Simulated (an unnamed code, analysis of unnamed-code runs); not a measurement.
# V_O in Al2O3 (R-3c): charge-transition levels and formation energies

Wanted: the transition levels of a vacancy in Al2O3 (R-3c), from a cell of 80 host atoms with 1 O taken out.

Calculated with the unnamed code; place-levels on PBE runs: charge-transition levels and formation energies with image-charge correction and potential alignment at the atomic sites; PAW set soft_1.

**What experiment says.**

“Multi-petahertz electron interference in Cr:Al2O3 solid-state material” (2018, pmc:5906618) quotes from earlier work for Al2O3, alpha (corundum) (high-purity reference sample): band gap (optical band gap of host from absorption) 8.7 eV [literature value quoted for a high-purity sample; optical absorption edge, temperature …].

## 1. The structure

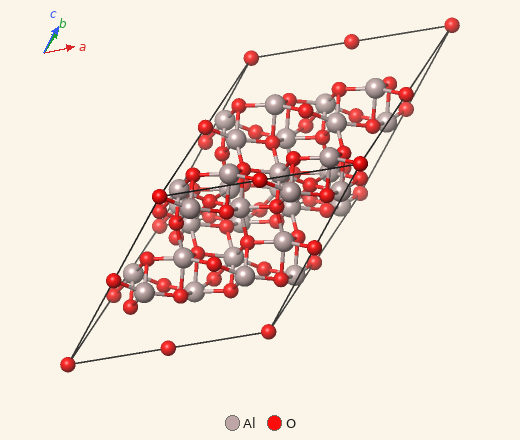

The starting structure, seen from a free direction (aluminium light grey, oxygen red). Bonds to atoms that aren't drawn are left out. Some periodic images of atoms are drawn too.

The cell holds 79 atoms: 32 Al and 47 O. Its edges and angles: a = 10.361 Å, b = 10.361 Å, c = 10.361 Å, α = 55.3°, β = 55.3°, γ = 55.3°. It derives from Al2O3 (space group R-3c). Nearest the centre at fractional (0.625, 0.278, 0.472): Al2 at 1.87 Å, Al41 at 1.87 Å, Al52 at 1.99 Å, Al53 at 1.99 Å, O79 at 2.55 Å, O16 at 2.55 Å, O18 at 2.65 Å, O57 at 2.65 Å.

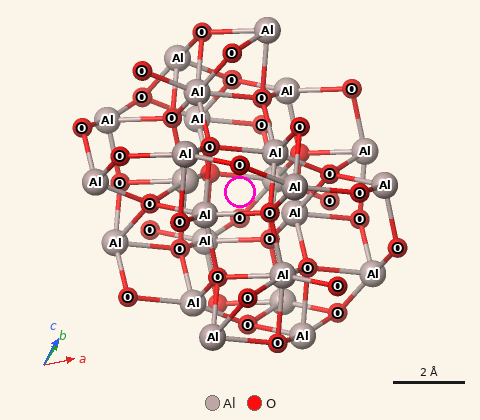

The atoms within 5 Å of the centre. A ring marks the centre wherever it is empty.

Structure file:

```xyz
79
Lattice="4.8079 2.7758 8.7484 -4.8079 2.7758 8.7484 0.0000 -5.5517 8.7484" Properties=species:S:1:pos:R:3 pbc="T T T"
Al    0.0000    0.0000    8.5020
Al    0.0000    0.0000   11.1819
Al    0.0000    0.0000    1.9407
Al    0.0000    0.0000    4.6206
O     0.9320   -1.3879    5.4678
O     1.6680    0.1132    7.6549
O    -1.6680   -0.1132    5.4678
O     0.7360    1.5011    5.4678
O    -0.7360   -1.5011    7.6549
O    -0.9320    1.3879    7.6549
Al    0.0000   -2.7758   12.8762
Al    0.0000   -2.7758   15.5562
Al    0.0000   -2.7758    6.3149
Al    0.0000   -2.7758    8.9948
O     0.9320   -4.1637    9.8420
O     1.6680   -2.6626   12.0291
O    -1.6680   -2.8890    9.8420
O     0.7360   -1.2747    9.8420
O    -0.7360   -4.2769   12.0291
O    -0.9320   -1.3879   12.0291
Al   -2.4039    1.3879   12.8762
Al   -2.4039    1.3879   15.5562
Al   -2.4039    1.3879    6.3149
Al   -2.4039    1.3879    8.9948
O    -1.4719    0.0000    9.8420
O    -0.7360    1.5011   12.0291
O    -4.0719    1.2747    9.8420
O    -1.6680    2.8890    9.8420
O    -3.1399   -0.1132   12.0291
O    -3.3360    2.7758   12.0291
Al   -2.4039   -1.3879   17.2504
Al   -2.4039   -1.3879   19.9304
Al   -2.4039   -1.3879   10.6891
Al   -2.4039   -1.3879   13.3691
O    -1.4719   -2.7758   14.2162
O    -0.7360   -1.2747   16.4033
O    -4.0719   -1.5011   14.2162
O    -1.6680    0.1132   14.2162
O    -3.1399   -2.8890   16.4033
O    -3.3360    0.0000   16.4033
Al    2.4039    1.3879   12.8762
Al    2.4039    1.3879   15.5562
Al    2.4039    1.3879    6.3149
Al    2.4039    1.3879    8.9948
O     3.3360    0.0000    9.8420
O     4.0719    1.5011   12.0291
O     0.7360    1.2747    9.8420
O     3.1399    2.8890    9.8420
O     1.4719    2.7758   12.0291
Al    2.4039   -1.3879   17.2504
Al    2.4039   -1.3879   19.9304
Al    2.4039   -1.3879   10.6891
Al    2.4039   -1.3879   13.3691
O     3.3360   -2.7758   14.2162
O     4.0719   -1.2747   16.4033
O     0.7360   -1.5011   14.2162
O     3.1399    0.1132   14.2162
O     1.6680   -2.8890   16.4033
O     1.4719    0.0000   16.4033
Al    0.0000    2.7758   17.2504
Al    0.0000    2.7758   19.9304
Al    0.0000    2.7758   10.6891
Al    0.0000    2.7758   13.3691
O     0.9320    1.3879   14.2162
O     1.6680    2.8890   16.4033
O    -1.6680    2.6626   14.2162
O     0.7360    4.2769   14.2162
O    -0.7360    1.2747   16.4033
O    -0.9320    4.1637   16.4033
Al    0.0000    0.0000   21.6246
Al    0.0000    0.0000   24.3046
Al    0.0000    0.0000   15.0633
Al    0.0000    0.0000   17.7433
O     0.9320   -1.3879   18.5904
O     1.6680    0.1132   20.7775
O    -1.6680   -0.1132   18.5904
O     0.7360    1.5011   18.5904
O    -0.7360   -1.5011   20.7775
O    -0.9320    1.3879   20.7775
```

The host's dielectric constants go in as inputs: (3.29, 3.29, 3.26) for the electrons alone, (9.66, 9.66, 11.75) with the ions, from a response run on this crystal (DFPT, PBEsol) at that run's own cell.

The cell's shortest repeat is 9.6 Å.

## 2. The runs of each charge state

A transition level is the Fermi level at which two charge states cost the same, so each charge needs its own total energy, at its own relaxed structure.

Each atom starts 0.05 Å or so off its site in a random direction: a symmetric start keeps its symmetry, and would miss off-centre moves and Jahn–Teller distortions. Forces are taken at the zone centre alone. The cell holds 1 electron fewer than the neutral one, with a uniform background that keeps it neutral on the whole. The electron count is odd, so at least one spin is unpaired; this run locks the moment at 1 μB.

The sampling was tested on the host first: at the k-points planned (1x1x1 Gamma-centred) its energy lies 0.006 eV an atom from the dense-mesh value, under the bound of 0.02 eV set for this test; that bounds the host's error, not the defect's.

One state's input; the others differ in charge, spin, start and seed, and in occupations where the table says so.

File qp1_M1.relax_smeared/input.yaml:

```yaml
crystal:
  lattice:
    - [2.40394176, 1.38791642, 4.3742071]
    - [-2.40394176, 1.38791642, 4.3742071]
    - [0.0, -2.77583285, 4.3742071]
  atoms:
    - { symbol: Al, position: [0.64788771, 0.64788771, 0.64788771] }
    - { symbol: Al, position: [0.85211229, 0.85211229, 0.85211229] }
    - { symbol: Al, position: [0.14788771, 0.14788771, 0.14788771] }
    - { symbol: Al, position: [0.35211229, 0.35211229, 0.35211229] }
    - { symbol: O, position: [0.44385086, 0.05614914, 0.75] }
    - { symbol: O, position: [0.94385086, 0.25, 0.55614914] }
    - { symbol: O, position: [0.05614914, 0.75, 0.44385086] }
    - { symbol: O, position: [0.75, 0.44385086, 0.05614914] }
    - { symbol: O, position: [0.25, 0.55614914, 0.94385086] }
    - { symbol: O, position: [0.55614914, 0.94385086, 0.25] }
  supercell: [2, 2, 2]
  defects: [{ vacancy: 48 }]
total_charge: 1
basis:
  ecutwfc: 420
  xc_grid: 2
hamiltonian:
  xc: pbe
  pseudopotentials: { kind: paw, paw: { folder: soft_1 } }
kpoints:
  mp_grid: { grid: [1, 1, 1] }
magnetization:
  spin_polarized: true
  initial_magnetization: 1
  spin_locking: { lock_magnetization: hard }
scf:
  occupations: { method: fermi_dirac, width: 0.01 }
  max_iter: 60
output:
  forces: true
  charged_corrections: { epsilon: [3.29, 3.29, 3.26], static_epsilon: [9.66, 9.66, 11.75] }
relax:
  f_tol: 0.01
  max_steps: 80
  random_displacement: { amplitude: 0.05, seed: 6126 }
checkpoint:
  write: "../qp1_M1.relax_smeared.run"
  compress: false
  write_wavefunctions: true
  write_every: 100000
```

On the command line:

```sh
$ dft run input.yaml --threads 4 --pin off --max-ram 11304MiB --backend cpu --events-out ev --progress --plain --runs-dir out
```

The run of this state that the levels use, under PBE:

File qp1_M1.point/input.yaml:

```yaml
crystal:
  checkpoint: "../qp1_M1.relax_smeared.run"
  host: checkpoint
total_charge: 1
basis:
  ecutwfc: 420
  xc_grid: 2
hamiltonian:
  xc: pbe
  pseudopotentials: { kind: paw, paw: { folder: soft_1 } }
kpoints:
  mp_grid: { grid: [1, 1, 1] }
magnetization:
  spin_polarized: true
  initial_magnetization: 1
  spin_locking: { lock_magnetization: hard }
scf:
  occupations: { method: fermi_dirac, width: 0.01 }
  max_iter: 60
output:
  forces: true
  eigenvalues: true
  charged_corrections:
    epsilon: [3.29, 3.29, 3.26]
    static_epsilon: [9.66, 9.66, 11.75]
    defect_position: [0.625, 0.278075, 0.471925]
  eigenstates: { localisation: true }
  populations: true
  efg: {}
checkpoint:
  read: "../qp1_M1.relax_smeared.run"
  write: "../qp1_M1.point.run"
  compress: false
  write_wavefunctions: false
  write_every: 100000
```

Relaxations under PBE at the zone centre alone; times on 4 threads of Arm Neoverse V2, shared host:

```tsv
charge	moment (μB)	occupations	outcome	steps	largest displacement against the far atoms (Å)	time
0	0	fermi-dirac	converged	6	0.09	21 s
+1	1	fermi-dirac	converged	5	0.12	36 s
+2	0	fermi-dirac	converged	6	0.30	21 s
```

Single points under PBE at the zone centre alone; times on 4 threads of Arm Neoverse V2, shared host:

```tsv
charge	moment (μB)	occupations	outcome	time
0	0	fermi-dirac	converged	3.8 s
+1	1	fermi-dirac	converged	13 s
+2	0	fermi-dirac	converged	3.9 s
```

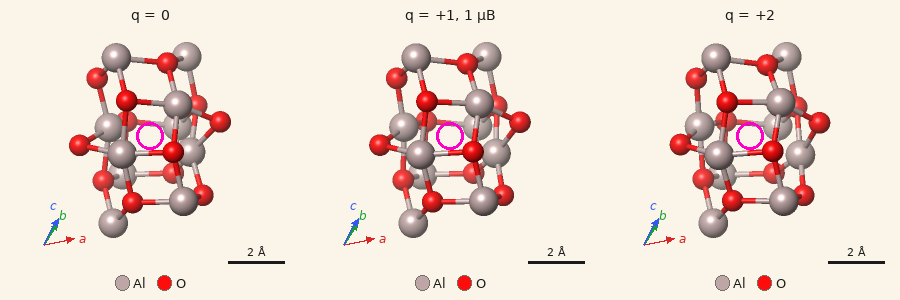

The structures near the centre after relaxation with PBE, by charge. A ring marks the centre wherever it is empty.

Distances (Å) from the ideal centre to the nearest atoms after relaxation with PBE:

```tsv
charge	moment (μB)	1.	2.	3.	4.	5.	6.
0	0	Al 1.78	Al 1.79	Al 2.00	Al 2.01	O 2.53	O 2.53
+1	1	Al 2.00	Al 2.00	Al 2.09	Al 2.09	O 2.48	O 2.48
+2	0	Al 2.17	Al 2.18	Al 2.18	Al 2.18	O 2.44	O 2.45
```

## 3. Levels against the band edges, PBE

A charged cell interacts with its images and the background, and its potential has another zero than the host's. place-levels removes the first by a point-charge model, screened by the static dielectric constant since the ions have relaxed around the charge, and the second by comparing potentials at atoms far from the defect.

The host is a run of the defect-free crystal in the same cutoffs, grids and k-points, so that basis and sampling errors cancel in part in the differences. The host is run in a cell of 10 atoms on a matching mesh. Its band edges are searched through the zone by a band path, so the gap is smaller than, or equal to, that on the mesh. Chemical potentials are energies per atom of O (O2 molecule), run with the same functional and cutoff.

File levels.point.yaml:

```yaml
host:
  run: host.point.run
states: [q0.point.run, qp1_M1.point.run, qp2.point.run]
geometry_from:
  q0.point.run: q0.relax_smeared.run
  qp1_M1.point.run: qp1_M1.relax_smeared.run
  qp2.point.run: qp2.relax_smeared.run
  host.point.run: host.relax.run
chemical_potentials:
  O:
    energy: -564.975157
    dataset: <sha256 of the dataset>
epsilon: [3.29, 3.29, 3.26]
static_epsilon: [9.66, 9.66, 11.75]
vertical:
  - { from: qp1_M1.point.run, to: qp1_M1.point_neutral.run }
  - { from: qp2.point.run, to: qp2.point_neutral.run }
```

On the command line:

```sh
$ dft place-levels levels.point.yaml -- --threads 4 --pin off --max-ram 11304MiB
```

Numbers of over 12 decimals in the logs are rounded to 6 here.

Log:

```text
[... repeated set-up lines and file paths are left out, and long positions are rounded to six places ...]
(+2/+1) 2.244 eV above the valence edge, 3.607 eV under the conduction edge
(+1/0) 2.729 eV above the valence edge, 3.121 eV under the conduction edge
formation energy of charge +2: +1.546 eV with the Fermi level at the valence edge
formation energy of charge +1: +3.790 eV with the Fermi level at the valence edge
formation energy of charge 0: +6.519 eV with the Fermi level at the valence edge
vertical +1 to 0: no energy, since no alignment is typed
  the change from vertical[0].from (qp1_M1.point.run) to vertical[0].to (qp1_M1.point_neutral.run): by its potential at epsilon [3.29, 3.29, 3.26] it stands at 0.625 0.281 0.468, with an rms radius of about 2.0 Å (1.2 1.1 1.1 Å across the planes of the cell's [...]
vertical +2 to 0: no energy, since no alignment is typed
  the change from vertical[1].from (qp2.point.run) to vertical[1].to (qp2.point_neutral.run): by its potential at epsilon [3.29, 3.29, 3.26] it stands at 0.624 0.284 0.467, with an rms radius of about 2.4 Å (1.4 1.4 1.4 Å across the planes of the cell's [...]
  edges by pbe, gap 5.851 eV; the host is sampled to repeats of 9.62 Å
  the defect's cells are sampled to repeats of 9.62 Å, like sampling
  charge +2: -44004.9644 eV with its correction of +0.597 eV, at epsilon [9.66, 9.66, 11.75], aligned at sites: -0.1554 eV, mean over 29 atomic sites at or beyond 4.81 Å from the host's site at [0.6250, 0.2782, 0.4718] by the defect at [0.6250, 0.2781, [...]
  charge +1: -43995.3816 eV with its correction of +0.090 eV, at epsilon [9.66, 9.66, 11.75], aligned at sites: -0.1372 eV, mean over 29 atomic sites at or beyond 4.81 Å from the host's site at [0.6250, 0.2782, 0.4718] by the defect at [0.6250, 0.2781, [...]
  charge 0: +0.000 eV for its dipole among its images, +0.002 omitted
  of states[2] (qp2.point.run): it parts from the run at its places by a charge that spreads by about 1.4 Å along one vector (1.4 Å or more is wide), by its potential at epsilon [3.29, 3.29, 3.26], taken for that of held ions (one typed too small widens it), [...]
  of states[1] (qp1_M1.point.run): its only k-point is the zone centre, where a defect's energies can be off by tenths of an eV or more: see "From the zone centre to a mesh" in the quickstart; stability_check_not_made
  of states[0] (q0.point.run): its only k-point is the zone centre, where a defect's energies can be off by tenths of an eV or more: see "From the zone centre to a mesh" in the quickstart
  of vertical[0].from (qp1_M1.point.run): its only k-point is the zone centre, where a defect's energies can be off by tenths of an eV or more: see "From the zone centre to a mesh" in the quickstart; stability_check_not_made
  of vertical[0].to (qp1_M1.point_neutral.run): its only k-point is the zone centre, where a defect's energies can be off by tenths of an eV or more: see "From the zone centre to a mesh" in the quickstart
  of vertical[1].from (qp2.point.run): its only k-point is the zone centre, where a defect's energies can be off by tenths of an eV or more: see "From the zone centre to a mesh" in the quickstart; [...]
  of vertical[1].to (qp2.point_neutral.run): its only k-point is the zone centre, where a defect's energies can be off by tenths of an eV or more: see "From the zone centre to a mesh" in the quickstart; [...]
```

It took 0.26 s on 4 threads of Arm Neoverse V2, shared host.

Levels between the charges placed, in eV above the valence top:

```tsv
	gap (eV)	(+2/+1)	(+1/0)
PBE	5.85	2.24	2.73
```

Corrections by state:

```tsv
charge	moment (μB)	image terms and alignment (eV)	band filling (eV)	ε used	over the lowest of its charge, as the program ranks them, band filling apart (eV)
+2	0.0	0.597	-	principal values (9.66, 9.66, 11.75)	0.000
+1	1.0	0.090	-	principal values (9.66, 9.66, 11.75)	0.000
0	0.0	0.000	-	-	0.000
```

The charged structures listed were also run neutral, and place-levels reads from each pair, by the potential or the spins, how wide the charge is by which they differ; that can be the carrier of either run.

```tsv
charge	rms radius (Å)	spread where it is widest against the cell (Å)	wide from (Å)	reading
+2	2.4	1.43	1.37	wide
+1	2.0	1.15	1.37	narrow
```

The neutral runs of these pairs need not share the spin of the lowest neutral state, and very wide values only mean spread over the cell.

From the program's caveats on the states, each cut to its opening words:

- charge +2: it parts from the run at its places by a charge that spreads by about 1.4 Å along one vector (1.4 Å or more is wide), by its potential at epsilon [3.29, 3.29, [...]
- charge +2, +1 (1 μB), 0: its only k-point is the zone centre, where a defect's energies can be off by tenths of an eV or more
- charge +2: its displacements don't fall off away from the defect: farther atoms stand 0.017 Å off the host's places
- charge +1 (1 μB): flagged: stability check not made

The host's formation energy from the elements is -2.977 eV per atom; it sets how far the chemical potentials can move.

Limit set by the element alone; other compounds of these elements are not counted. Chemical potentials from the elements' reference states: Al 0.00 eV, O -4.96 eV. Formation energies (Al-rich), with the Fermi level at the valence top and at the conduction bottom (gap 5.85 eV):

```tsv
charge	at valence top (eV)	at conduction bottom (eV)	correction included (eV)
+2	-3.42	8.29	0.60
+1	-1.17	4.68	0.09
0	1.56	1.56	0.00
```

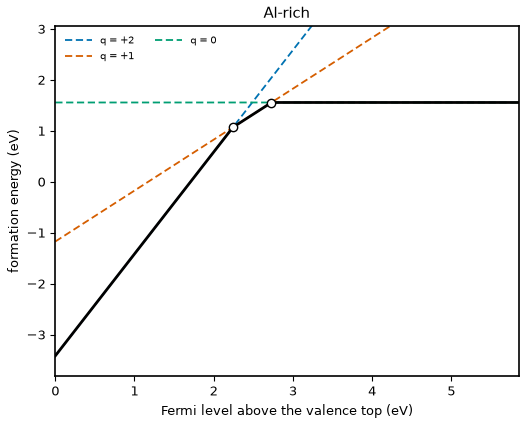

Formation energy against Fermi level; the thick line follows the lowest charge state and circles mark the transition levels.

Limit set by the element alone; other compounds of these elements are not counted. Chemical potentials from the elements' reference states: O 0.00 eV, Al -7.44 eV. Formation energies (O-rich), with the Fermi level at the valence top and at the conduction bottom (gap 5.85 eV):

```tsv
charge	at valence top (eV)	at conduction bottom (eV)	correction included (eV)
+2	1.55	13.25	0.60
+1	3.79	9.64	0.09
0	6.52	6.52	0.00
```

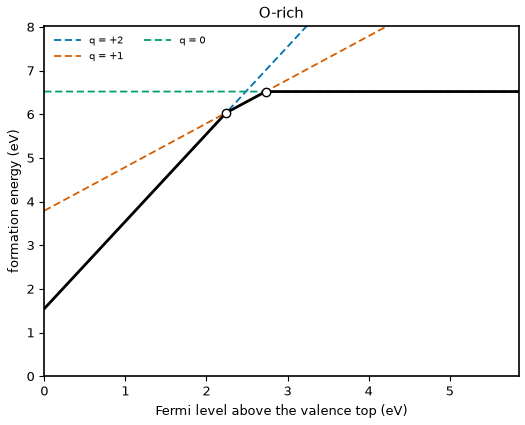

Formation energy against Fermi level; the thick line follows the lowest charge state and circles mark the transition levels.

Charge transition levels, in eV, zero at the valence-band top of the host:

```tsv
	conduction bottom	valence top
V_O	5.85	0.00
```

```tsv
	level	energy (eV)
V_O	(+2/+1)	2.24
V_O	(+1/0)	2.73
```

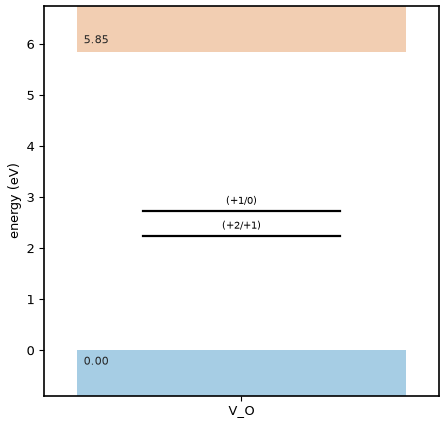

Charge transition levels. Shaded: valence and conduction bands.

## 4. Results

```
gap of the host                                                          : 5.85 eV (PBE)
level (plus 2/plus 1)                                                    : 2.24 eV above the valence top
level (plus 1/0)                                                         : 2.73 eV above the valence top
lowest of the charges placed, just above the valence top (0.02 eV)       : +2
lowest of the charges placed, just below the conduction bottom (0.02 eV) : 0
lowest formation energy at mid-gap of the charges run, Al-rich           : 1.56 eV
lowest formation energy at mid-gap of the charges run, O-rich            : 6.52 eV
```

Of the charges placed (0, +1 and +2), the lowest changes at 2.24 eV (+2/+1) and 2.73 eV (+1/0) above the valence top, in a gap of 5.85 eV. Charges above +2 and below 0 were not placed, so these runs say nothing of levels that involve them. States placed: +2 at 0 μB; +1 at 1 μB; 0 at 0 μB. Other spin states or structures, where not listed, weren't placed. Limits: sampling at the zone centre alone can move energies of charged and open-shell states by tenths of an eV or more in cells of this size; PBE makes the gap too small and tends to spread out bound carriers; where a gas molecule sets a chemical potential or the host's formation energy, its binding is uncorrected.

Computed beside measured:

| quantity | measured | PBE |
| --- | --- | --- |
| band gap (least gap of the host; the measured gap is an optical one, which needn't be the least gap) (eV) | 8.7 | 5.85 (-2.85 eV) |

Measured values from pmc:5906618 (2018).

How well it matches: The band gap is off by -2.85 eV: a clear miss. Local and semilocal functionals usually give gaps below the measured ones. An optical gap can lie under the band gap by the exciton's binding. Zero-point and thermal motion shift the measured gap.

[Logs are printed without paths, hosts, clocks, repeated set-up lines and the standing remarks that a program may print on its own settings, such as how far it seeks lower states.]

[Hosts, paths, dates, database ids (printed as entryN), source tags and the programs' standing remarks are cut or masked in the printed files.]

[Where a table of states has a column of steps, it counts the stored structures, which are thinned; the runs took as many ionic steps or more.]

[A defect's name tells the site on which it was built; relaxed atoms can leave that site.]

[For some hosts the program warned that the k-mesh of the response run may be too coarse for force constants and the static dielectric constant; such warnings are not shown here.]
